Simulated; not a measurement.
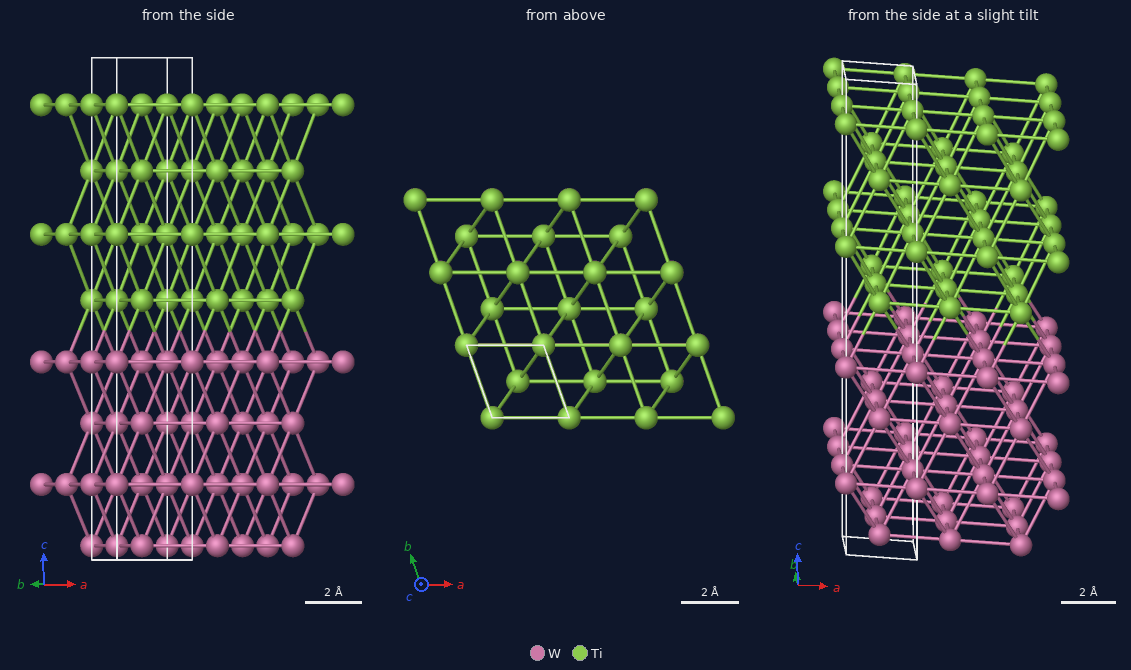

A ball-and-stick picture of a periodic stack of two materials, seen from the side, from above and from the side at a slight tilt; the box is the simulation cell in a reduced setting, and 3×3 cells are drawn in the plane (a layer on the cell's face shows at both ends).

Describe the two parts of the stack.

Answer. W (1 1 0) (Im-3m, 4 atoms) and Ti (1 1 0) (Im-3m, 4 atoms).

Give the in-plane cell and the period of the stack.

Answer. The in-plane vectors are 2.73 and 2.73 Å long, those of W, to which Ti is strained; the stack repeats after 18.2 Å.

The atoms and the stacking vector were relaxed with the program, DFT PBEsol, scalar-relativistic, plane waves, PAW, the in-plane cell held. The two parents, named as they started, are listed structures, not always the stable forms, and thin layers can change their stacking on relaxation.

The PBEsol cell relaxation behind this (8 atoms in its input) took 2.3 min of wall time on one thread (processor not recorded). The program was a development build.
